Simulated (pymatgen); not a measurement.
# Diffraction lines of NiPSe₃

NiPSe₃ is monoclinic, space group C2/m (No. 12). This is a computed pattern, not a measured one: kinematic X-ray intensities for Co Kα radiation (1.7903 Å) from 5° to 55°, with B factors of 0.5 to 0.7 Å² and neutral spherical atoms. Lines under 0.5 % of the strongest are left out.

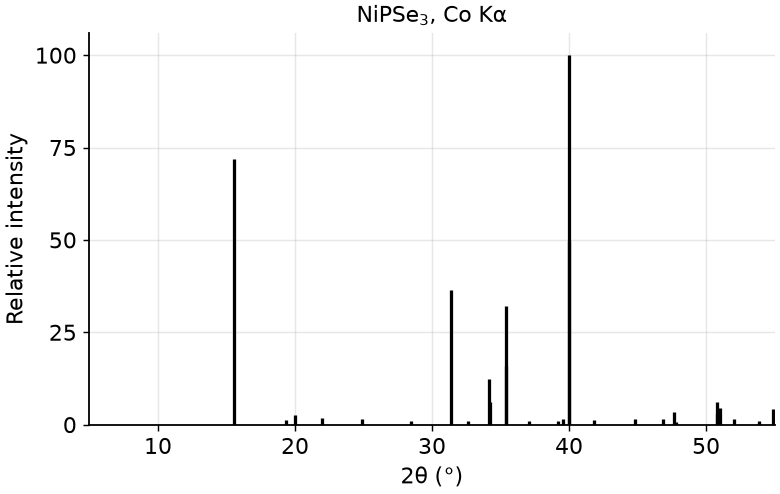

**Which spacing of lattice planes gives the strongest line?** d = λ / (2 sin θ) = 1.7903 / (2 × sin 19.985°) = 2.619 Å; the planes are (131).

**Where would the line at 35.42° stand with Cr Kα radiation (2.291 Å)?** The spacing stays at 2.943 Å, so sin θ = 2.291 / (2 × 2.943) = 0.3892 and 2θ = 45.8°.

Run time: 1.4 s on 1 thread of Arm Neoverse V1, shared host (pymatgen, X-ray powder pattern, NiPSe3).
